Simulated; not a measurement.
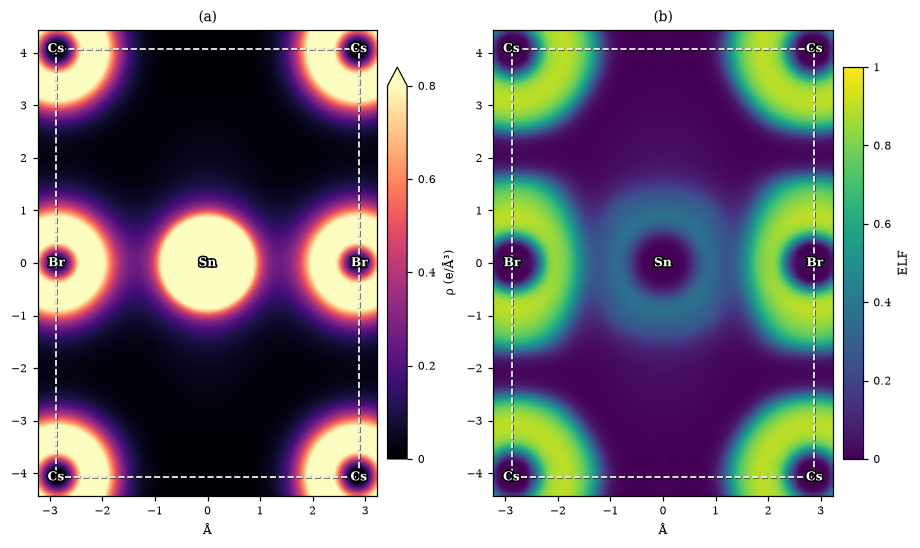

Figure 1: CsSnBr₃. (a) valence electron density; (b) ELF on the (101) plane of the conventional cell.

Space group Pm-3m; a structure from a database of computed crystals, not necessarily the ambient phase.

Level of theory: DFT PBEsol, scalar-relativistic, plane waves, PAW.

```cif
data_structure
_symmetry_space_group_name_H-M 'P 1'
_symmetry_Int_Tables_number 1
_cell_length_a 5.7628
_cell_length_b 5.7628
_cell_length_c 5.7628
_cell_angle_alpha 90.000
_cell_angle_beta 90.000
_cell_angle_gamma 90.000
_cell_volume 191.38
loop_
_atom_site_label
_atom_site_type_symbol
_atom_site_fract_x
_atom_site_fract_y
_atom_site_fract_z
_atom_site_occupancy
Cs1 Cs 0.00000 0.00000 0.00000 1
Sn1 Sn 0.50000 0.50000 0.50000 1
Br1 Br 0.50000 0.00000 0.50000 1
Br2 Br 0.50000 0.50000 0.00000 1
Br3 Br 0.00000 0.50000 0.50000 1
```

Read the bonding off the picture.

Answer. The section cuts through Cs, Sn and Br sites. Sn–Br (2.88 Å): the density is about 0.26 e/Å³ at the midpoint; the ELF is about 0.35 at the midpoint. Cs–Br (4.07 Å): the density is about 0.03 e/Å³ at the midpoint; the ELF is about 0 at the midpoint: a largely ionic contact. Between the atoms the lowest density in this plane is 0.005 e/Å³. The features right at Cs lie inside the PAW spheres, where the map follows smoothed inner orbitals and isn't to be read closely.

The PBEsol single point behind this (5 atoms in its input) took 33 s (wall time) on one thread of Intel Xeon at 2.5 GHz (Skylake/Cascade Lake), with a peak memory of 0.5 GiB. The command was `dft run input.yaml --threads 1 --pin off --max-ram 2048MiB --backend cpu --events-out ev --progress --plain --runs-dir out`. The host was shared, and the program was a development build.
